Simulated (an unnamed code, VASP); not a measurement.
# TiO2 (Anatase): VASP beside the unnamed code

One calculation is typed for both programs; each brings its own data sets. How far apart do they land? The cell is taken from a series of VASP runs on this material, whose earlier steps may have relaxed, scaled or displaced it; both programs get it as it stands. Other levels of theory on this material are compared in a session of their own. Valence electrons are named where the data sets of a main pair hold unlike numbers.

Calculated with the unnamed code; plane waves, with VASP 6.6.1 beside it; band structure at PBE.

## (1) Set-up

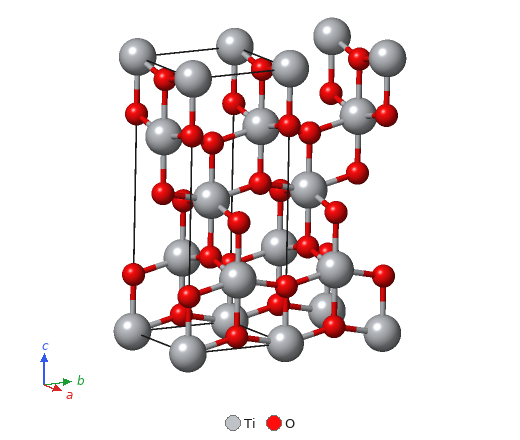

The cell as given, slightly off an axis (titanium light grey, oxygen red). 1×2×1 cells are drawn. This picture shows the conventional cell, with its axes. Some periodic images of atoms are drawn too.

Structure file:

```cif
data_structure
_symmetry_space_group_name_H-M 'P 1'
_symmetry_Int_Tables_number 1
_cell_length_a 5.4582
_cell_length_b 5.4582
_cell_length_c 5.4582
_cell_angle_alpha 139.435
_cell_angle_beta 139.435
_cell_angle_gamma 58.713
_cell_volume 68.13
loop_
_atom_site_label
_atom_site_type_symbol
_atom_site_fract_x
_atom_site_fract_y
_atom_site_fract_z
_atom_site_occupancy
Ti1 Ti 0.75000 0.25000 0.50000 1
Ti2 Ti 0.00000 0.00000 0.00000 1
O3 O 0.79249 0.79249 0.00000 1
O4 O 0.54249 0.04249 0.50000 1
O5 O 0.95751 0.45751 0.50000 1
O6 O 0.20751 0.20751 0.00000 1
```

## (2) the unnamed code: band structure, PBE

The unnamed code runs on its default PAW (the set named soft_2) files.

Levels along a path test the potential and the projectors away from the mesh points.

File input.yaml:

```yaml
crystal:
  lattice:
    - [-1.8921, 1.8921, 4.7573]
    - [1.8921, -1.8921, 4.7573]
    - [1.8921, 1.8921, -4.7573]
  atoms:
    - { symbol: Ti, position: [0.75, 0.25, 0.5] }
    - { symbol: Ti, position: [0.0, 0.0, 0.0] }
    - { symbol: O, position: [0.7924867405, 0.7924867405, 0.0] }
    - { symbol: O, position: [0.5424867405, 0.0424867405, 0.5] }
    - { symbol: O, position: [0.9575132595, 0.4575132595, 0.5] }
    - { symbol: O, position: [0.2075132595, 0.2075132595, 0.0] }
hamiltonian:
  xc: pbe
  pseudopotentials: { kind: paw }
kpoints:
  mp_grid: { grid: [8, 8, 8] }
  band_path:
    path:
      - [0.0, 0.0, 0.0]
      - [0.0, 0.0, 0.21429]
      - [0.0, 0.0, 0.42857]
      - [-0.0113, 0.0113, 0.5]
      - [-0.0452, 0.0452, 0.5]
      - [-0.07909, 0.07909, 0.5]
      - [-0.13922, 0.13922, 0.43987]
      - [-0.22942, 0.22942, 0.34968]
      - [-0.28955, 0.28955, 0.28955]
      - [-0.16546, 0.16546, 0.16546]
      - [-0.04136, 0.04136, 0.04136]
      - [0.07143, 0.07143, -0.07143]
      - [0.28571, 0.28571, -0.28571]
      - [0.5, 0.5, -0.5]
      - [0.43987, 0.56013, -0.43987]
      - [0.34968, 0.65032, -0.34968]
      - [0.28955, 0.71045, -0.28955]
      - [0.16546, 0.62026, -0.16546]
      - [0.04136, 0.53006, -0.04136]
      - [0.03571, 0.46429, 0.03571]
      - [0.14286, 0.35714, 0.14286]
      - [0.25, 0.25, 0.25]
      - [0.32143, 0.32143, 0.15597]
      - [0.42857, 0.42857, 0.01493]
      - [0.5, 0.5, -0.07909]
      - [0.5, 0.5, -0.25948]
      - [0.5, 0.5, -0.43987]
      - [0.03571, 0.03571, 0.46429]
      - [0.14286, 0.14286, 0.35714]
      - [0.25, 0.25, 0.25]
    npoints: 1
scf:
  occupations: { method: gaussian, width: 0.03 }
  n_extra_bands: 9
output:
  forces: true
  stress: true
  eigenvalues: true
```

Launch:

```console
$ dft run input.yaml --threads 4 --pin off --max-ram 9216MiB --backend cpu --events-out ev --progress --plain --runs-dir out
```

Numbers of over 12 decimals in the logs are rounded to 6 here.

The log of the run:

```text
basis.fft_grid_basis auto: the FFT boxes are laid along the combinations [[1, 0, 1], [0, 1, 1], [0, 0, 1]] of the cell's own vectors, 3.784, 3.784 and 5.458 Å long. The dense box has 27×27×40 points. Along the cell's own vectors, as sized, it would have 40×40×40, 2.19 times as many. Of the 16 symmetry operations that the crystal satisfies within crystal.symmetry.tolerance (time reversal apart; of a slab, those that k [...]
scf.n_extra_bands = 9 over 24 filled bands (N_el = 48.0): the run solves 33 bands
Engine: dft, aarch64-unknown-linux-gnu
Pseudopotentials: kind: paw
Pseudopotential: Ti, paw, valence charge 12, recommended cutoff 420 eV (normal), Ti.paw
Pseudopotential: O, paw, valence charge 6, recommended cutoff 420 eV (normal), O.paw
Functional definition: PBE
  parameter kappa = 0.804
  parameter beta = 0.066725
  exchange = pbe_x(kappa = kappa, mu = beta*pi^2/3)
  correlation = pbe_c(beta = beta)
Crystal: 6 atoms, lattice volume = 68.125 Å³
Basis set: ecut = 420 eV, 1315 PW (Γ), FFT grids on a1+a3, a2+a3, a3, exchange–correlation on 54×54×80 points (8 copies of the dense FFT grid, shifted against one another)
Bands: 33, of which v1, the nominal top of the filled ones, is band 24 counted from 1 (23 counted from 0)
Symmetry: 16 space group operations
Space group: I41/amd (ITA 141), of the structure as read, at distance tolerance 4.1e-5 Å
k-points: 59 of 512
Non-local potential: Ti, projectors of the file, l = 0: 3, l = 1: 2, l = 2: 3, l = 3: 1
Non-local potential: O, projectors of the file, l = 0: 2, l = 1: 2, l = 2: 1
PAW form: soft (Blöchl's): semilocal exchange-correlation on the pseudo side does not see the compensation charge
PAW one-centre angular grid: Ti, 590 points (default); XC on 64 Gauss nodes
PAW one-centre angular grid: O, 110 points (default); XC on 64 Gauss nodes
Initial density: superposition of atomic densities (neutral atoms: chi_scale 0, normalization atom), corrected by the library's trained network
Initial wavefunctions: pseudopotential atomic-orbital guess
Functional: x = pbe(κ = 0.804, μ = 0.219515), c = pbe(β = 0.066725)
SCF iter   1: F=—  HF=-7277.465984 eV  |F-HF|=—  |Δ(HF+E_count)|=         —  Δρ=3.47e-3  dr2=3.15e-3  ethr=1.77e-3  ⟨swp⟩=6.1  Hψ=8233  notcnv=0  defer=6
preconditioner: auto → none  [insulator: Δε(μ)=2.197 eV  Ē_g=10.524 eV  σ=0.030 eV  W_gap=1.00  n_scr=14 (ndim 8)  ℏωp=25.4 eV  f_vac=0.103  D(μ)=0.00/eV (n_scr^D=0)  ε∞_Penn≈6.8]
SCF iter   2: F=—  HF=-7277.467600 eV  |F-HF|=—  |Δ(HF+E_count)|=   1.62e-3  Δρ=2.58e-3  dr2=3.30e-3  ethr=6.56e-6  ⟨swp⟩=2.3  Hψ=3700  notcnv=0  defer=174
SCF iter   3: F=—  HF=-7277.467369 eV  |F-HF|=—  |Δ(HF+E_count)|=   2.31e-4  Δρ=1.41e-3  dr2=7.29e-4  ethr=6.56e-6  ⟨swp⟩=2.0  Hψ=2880  notcnv=0  defer=174
SCF iter   4: F=—  HF=-7277.467602 eV  |F-HF|=—  |Δ(HF+E_count)|=   2.33e-4  Δρ=5.69e-4  dr2=1.09e-4  ethr=1.52e-6  ⟨swp⟩=2.0  Hψ=2108  notcnv=0  defer=174
SCF iter   5: F=—  HF=-7277.467662 eV  |F-HF|=—  |Δ(HF+E_count)|=   5.95e-5  Δρ=1.02e-4  dr2=2.69e-6  ethr=2.28e-7  ⟨swp⟩=2.1  Hψ=2466  notcnv=0  defer=174
SCF iter   6: F=—  HF=-7277.467518 eV  |F-HF|=—  |Δ(HF+E_count)|=   1.43e-4  Δρ=1.43e-5  dr2=3.12e-8  ethr=2.08e-10  ⟨swp⟩=6.9  Hψ=9099  notcnv=0
SCF iter   7: F=-7277.467518 eV  HF=-7277.467518 eV  |F-HF|=7.84e-10  |Δ(HF+E_count)|=   8.47e-8  Δρ=2.22e-6  dr2=2.10e-9  ethr=6.49e-11  ⟨swp⟩=2.0  Hψ=6562  notcnv=0
SCF 1 converged in 7 iterations: F = -7277.467518 eV  dr2 = 2.10e-9
  greatest PAW one-centre occupation: 0.999 electrons in one spin orbital (limit 2), on the Ti atom at site 1 (counted from 0), in its partial waves of l = 0
NSCF: frozen V_eff on 30 k-points
SCF converged after 7 iterations
Free energy (F): -7277.467518 eV
Harris-Foulkes:  -7277.467518 eV  (|F-HF|=7.84e-10)
Internal energy: -7277.467518 eV  (E = F + TS)
E sigma→0 (E₀):  -7277.467518 eV
Fermi energy:    8.371535 eV
--- Per-component energies (eV) ---
  E_band       = -455.148749
  E_kinetic    = 1248.711436
  E_local      = -3575.521269  (includes V_loc(G=0)·N_el)
  E_nonlocal   = 196.576190
  E_hartree    = 1387.842516
  E_xc         = -493.016190
  E_vxc        = -624.378476  (∫ρ·V_xc dr)
  E_paw        = -2722.347567  (= ΣΔE_a)
  E_vpaw       = -476.233234  (= ΣTr[D̂ρ^β])
  E_aug_tail   = 0.010071  (compensation charges beyond the density's cutoff)
  E_ewald      = -3319.722704
  E_smearing   = -0.000000  (= −TS)
  E_closure    = -0.000000  (closes the sum)
  Σ components = -7277.467518   (vs F -7277.467518, Δ=0.00e0)
--- Forces (eV/Å), atoms counted from 1 ---
  atom   1  Ti     0.00000000     0.00000000     0.00000000
  atom   2  Ti    -0.00000000     0.00000000    -0.00000000
  atom   3  O      0.00000000     0.00000000    -0.19103558
  atom   4  O      0.00000000     0.00000000    -0.19103558
  atom   5  O     -0.00000000     0.00000000     0.19103558
  atom   6  O     -0.00000000     0.00000000     0.19103558
  max |Σ_I F_I| component: 1.13e-17 eV/Å
--- Stress (GPa, compression-positive) ---
        4.714962      -0.000000       0.000000
       -0.000000       4.714962       0.000000
        0.000000      -0.000000       7.038131
  P = ⅓ Tr σ = 5.4894 GPa (54.894 kbar)
--- Band table (eV; the first three rows and the last of 59) ---
  k-point 0: bands = [... 20 lower, 6.5821, 6.5821, 6.8606, 6.8606, 9.4625, 10.2047, 11.3708, 11.3708, ... 5 higher]
  k-point 1: bands = [... 20 lower, 6.2500, 6.2525, 6.6214, 7.0265, 10.0722, 10.2852, 10.8083, 11.1328, ... 5 higher]
  k-point 2: bands = [... 20 lower, 5.4906, 6.3539, 6.7443, 7.0772, 10.3293, 10.4867, 10.8644, 11.0936, ... 5 higher]
  k-point 58: bands = [... 20 lower, 6.0832, 6.0832, 7.2138, 7.2138, 9.8206, 9.8206, 11.1301, 11.1301, ... 5 higher]
```

The job ended after 3.4 s (4 threads of Arm Neoverse V1, shared host; peak memory 0.41 GiB).

Reading the cycles: dr2 is the Hartree energy of the density residual (eV), the measure of convergence; HF is the Harris–Foulkes estimate of the energy, which meets the free energy F at convergence.

[end of part 1 of 2]

[Lines on the potential files, build, host, timing and source positions are cut from VASP's logs without a mark.]

[Logs are printed without paths, hosts, clocks, repeated set-up lines and the standing remarks that a program may print on its own settings, such as how far it seeks lower states.]

[Hosts, paths, dates, database ids (printed as entryN), source tags and the programs' standing remarks are cut or masked in the printed files.]
